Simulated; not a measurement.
Band-structure calculation, with input and output: Ir

The run: band-structure calculation of Ir (1 atom in the cell). Method and program: DFT, PBEsol, all-electron LAPW, scalar-relativistic, no spin polarisation.

The structure derives from an entry of the Crystallography Open Database. It belongs to a series of runs on one base structure; here: equal xy, yz and zx shear strains of +2 %. Figures and captions count atoms from 1; the log counts them from 0 in places.

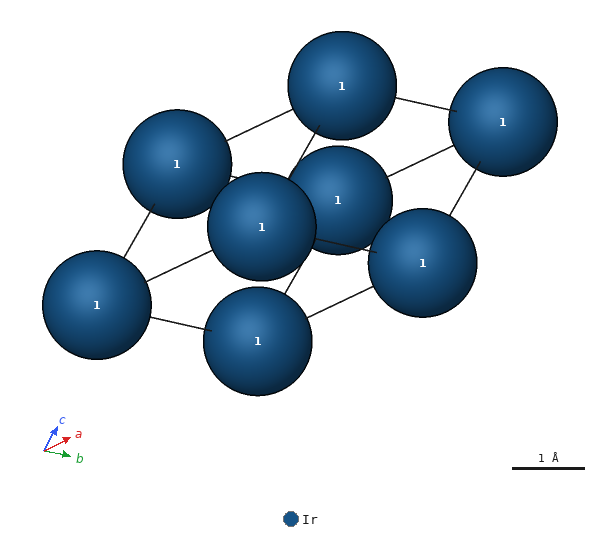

*The structure (spheres-only view of the reduced cell, seen at an oblique angle; atoms are numbered from 1 in the order of the input).*

### Input file
```yaml
crystal:
  lattice:
    - [0.038394, 1.938897, 1.938897]
    - [1.938897, 0.038394, 1.938897]
    - [1.938897, 1.938897, 0.038394]
  atoms:
    - { symbol: Ir, position: [0.0, 0.0, 0.0] }
kpoints:
  mp_grid: { grid: [18, 18, 18] }
  band_path:
    path:
      - [0.0, 0.0, 0.0]
      - [0.5, 0.5, 0.5]
      - [0.2451701269, 0.5, 0.7548298731]
      - [-0.2451701269, 0.2451701269, 0.5]
      - [0.0, 0.0, 0.5]
      - [0.0, 0.0, 0.0]
      - [-0.3725850634, 0.0, 0.3725850634]
      - [0.0, 0.3725850634, 0.6274149366]
      - [0.0, 0.5, 0.5]
    npoints: 5
scf:
  occupations: { method: fermi_dirac, width: 0.05 }
hamiltonian:
  xc: pbesol
  pseudopotentials: { kind: all_electron, lapw: { basis_error: 0.0005 } }
output:
  forces: true
  stress: true
  eigenvalues: true
```

Hardware: 1 thread of Intel Xeon (Granite Rapids), 32 GiB of memory available, shared host.

Launched with:
```bash
dft run input.yaml --threads 1 --pin off --max-ram 3072MiB --backend cpu --events-out ev --progress --plain --runs-dir out
```

### Output
```
LAPW: plane waves up to 9.050 Å⁻¹, error target 5.0e-4 eV per atom; small_component_spin mean_spin; Ir in spheres of 1.344 Å, 41 of its electrons in bands, Dirac shells [] (how accurate: hamiltonian.pseudopotentials.lapw.basis_error, Limitations)
Engine: dft, x86_64-unknown-linux-gnu
Pseudopotentials: kind: all_electron
Pseudopotential: Ir, LAPW, valence charge 41, lapw/all_electron/scalar/gaussian/Ir, Koelling and Harmon's equation, gaussian nucleus
Functional definition: PBEsol
  exchange = pbesol_x
  correlation = pbesol_c
Crystal: 1 atoms, lattice volume = 14.145 Å³
Basis set: ecut = 312.03626162588927 eV, 169 PW (Γ), exchange–correlation at level 2
Bands: 25, of which v1, the nominal top of the filled ones, is band 21 counted from 1 (20 counted from 0)
Symmetry: 12 space group operations
Space group: R-3m (ITA 166), of the structure as read, at distance tolerance 2.4e-5 Å
k-points: 580 of 5832
Non-local potential: Ir, projectors of the file, none
Initial density: superposition of atomic densities (chi_scale 0.1, normalization cell)
Initial wavefunctions: plane waves of lowest kinetic energy (no species holds an atomic orbital)
Functional: x = pbesol(κ = 0.804, μ = 0.12345679012345678), c = pbesol(β = 0.046)
iter 1 solved again at ethr=5.32e-5 eV; its pass at ethr=1.00e-1 eV (dr2=2.18e-2 eV) is discarded
SCF iter   1: F=—  HF=-484889.803869 eV  |F-HF|=—  |Δ(HF+E_count)|=         —  Δρ=1.94e-2  dr2=2.20e-2  ethr=5.32e-5  ⟨swp⟩=3.1  Hψ=93862  notcnv=0
preconditioner: auto → none  [metal: Δε(μ)=0.014 eV  Ē_g=14.154 eV  σ=0.050 eV  W_gap=0.07  n_scr=8 (ndim 8)  ℏωp=29.6 eV  f_vac=0.000  D(μ)=0.91/eV (n_scr^D=14)  sad-step TF]
SCF iter   2: F=—  HF=-484889.720188 eV  |F-HF|=—  |Δ(HF+E_count)|=   8.37e-2  Δρ=6.78e-3  dr2=3.36e-3  ethr=5.32e-5  ⟨swp⟩=2.3  Hψ=44493  notcnv=0
SCF iter   3: F=—  HF=-484889.716643 eV  |F-HF|=—  |Δ(HF+E_count)|=         —  Δρ=3.78e-3  dr2=1.00e-3  ethr=8.20e-6  ⟨swp⟩=2.0  Hψ=41911  notcnv=0
the basis was enlarged: its passes take 1.1 MiB over the memory plan, 1 of 1 planned eigensolver slots
SCF iter   4: F=—  HF=-484889.716566 eV  |F-HF|=—  |Δ(HF+E_count)|=   7.72e-5  Δρ=1.29e-3  dr2=1.22e-4  ethr=2.44e-6  ⟨swp⟩=2.0  Hψ=41914  notcnv=0
iter 5 solved again at ethr=4.49e-9 eV; its pass at ethr=2.96e-7 eV (dr2=1.84e-6 eV) is discarded
SCF iter   5: F=—  HF=-484889.716575 eV  |F-HF|=—  |Δ(HF+E_count)|=   8.87e-6  Δρ=1.53e-4  dr2=1.84e-6  ethr=4.49e-9  ⟨swp⟩=2.0  Hψ=71394  notcnv=0
SCF iter   6: F=-484889.716575 eV  HF=-484889.716575 eV  |F-HF|=3.03e-9  |Δ(HF+E_count)|=   8.23e-7  Δρ=1.01e-5  dr2=9.10e-9  ethr=4.48e-9  ⟨swp⟩=2.0  Hψ=41913  notcnv=0
SCF 1 converged in 6 iterations: F = -484889.716575 eV  dr2 = 9.10e-9
NSCF: frozen V_eff on 41 k-points
SCF converged after 6 iterations
Free energy (F): -484889.716575 eV
Harris-Foulkes:  -484889.716575 eV  (|F-HF|=3.03e-9)
Internal energy: -484889.708891 eV  (E = F + TS)
E sigma→0 (E₀):  -484889.712733 eV
Entropy (-TS):   -0.007684 eV (-7.684 meV/atom)
Fermi energy:    31.862236 eV
--- Per-component energies (eV) ---
  E_band       = -2870.717354
  E_kinetic    = 548620.998822
  E_xc         = -9337.834666
  E_electrostatic = -1024172.873047  (all electrons and nuclei)
  E_smearing   = -0.007684  (= −TS)
  E_closure    = 0.000000  (closes the sum)
  E_atoms      = -484879.537261  (free atoms, spherical and without spin; not in F)
  Σ components = -484889.716575   (vs F -484889.716575, Δ=0.00e0)
  Basis errors (estimates in eV, not in F): energy 1.2e-4 per atom: plane waves 1.0e-4 (5.3e-5 summed), levels above the bands 4.8e-157, relativity 1.5e-8, radial functions 1.8e-5, core shells 5.5e-7; eigenvalues (radial functions only) 2.6e-6; not estimated: angular momenta, meshes, grids; target (lapw.basis_error) 5.0e-4; muffin-tin radii Ir 1.344 Å
--- Forces (eV/Å), atoms counted from 1 ---
  atom   1  Ir     0.00000000     0.00000000     0.00000000
  max |Σ_I F_I| component: 0.00e0 eV/Å
--- Stress (GPa, compression-positive) ---
       -2.138390      -5.404249      -5.404249
       -5.404249      -2.138390      -5.404249
       -5.404249      -5.404249      -2.138390
  P = ⅓ Tr σ = -2.1384 GPa (-21.384 kbar)
--- Band table (eV; the first three rows and the last of 580) ---
  k-point 0: bands = ["-253.5201", "-253.5201", "-253.5116", "-253.4746", "-253.4746", "-61.0655", "-25.4225", "-25.3897", "-25.3759", "-25.3759", "-25.3685", "-25.3624", "-25.3624", "-17.5277", "-17.5000", "-17.5000", "20.6585", "27.6274", "28.0720", "28.0720", "30.6699", "30.6699", "45.3868", "50.3087", "51.2249"]
  k-point 1: bands = ["-253.5201", "-253.5201", "-253.5116", "-253.4746", "-253.4746", "-61.0634", "-25.4223", "-25.3900", "-25.3762", "-25.3759", "-25.3684", "-25.3624", "-25.3623", "-17.5357", "-17.5209", "-17.5040", "20.7995", "27.6751", "28.0029", "28.1433", "30.6216", "30.6251", "45.6357", "50.2677", "50.8225"]
  k-point 2: bands = ["-253.5201", "-253.5201", "-253.5116", "-253.4746", "-253.4746", "-61.0574", "-25.4218", "-25.3908", "-25.3769", "-25.3760", "-25.3680", "-25.3625", "-25.3620", "-17.6024", "-17.5369", "-17.5155", "21.2079", "27.6948", "27.9318", "28.3347", "30.5111", "30.5222", "46.3162", "49.0568", "51.3771"]
  k-point 579: bands = ["-253.5201", "-253.5201", "-253.5116", "-253.4746", "-253.4746", "-61.0081", "-25.4186", "-25.3894", "-25.3841", "-25.3841", "-25.3683", "-25.3585", "-25.3585", "-18.2584", "-17.5937", "-17.5937", "23.6151", "27.8941", "27.8941", "30.7224", "32.6721", "32.6721", "38.6389", "45.2754", "51.2976"]
```

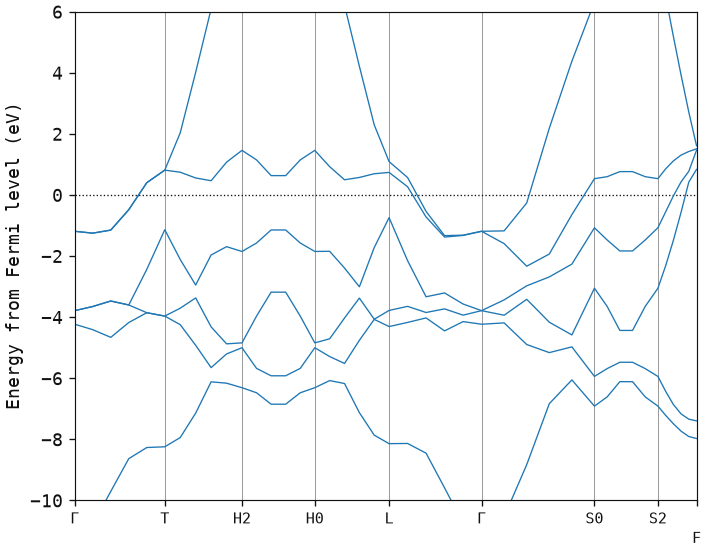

*Band structure along Γ–T–H2–H0–L–Γ–S0–S2–F, with energies from the Fermi level.*

Bands cross the Fermi level: a metal at this level of theory.

### Summary

```tsv
quantity	value
outcome	converged
space group (tolerance 0.01 Å)	R-3m (166)
electrons in bands (core shells apart)	41
free energy	−484889.7166 eV
Fermi energy	31.862 eV
pressure	−2.14 GPa
electronic character	metal
largest force (length of the vector)	under 0.001 eV/Å
wall time	33 s
peak memory	0.91 GiB
```

Spin–orbit coupling is left out, which matters for Ir.
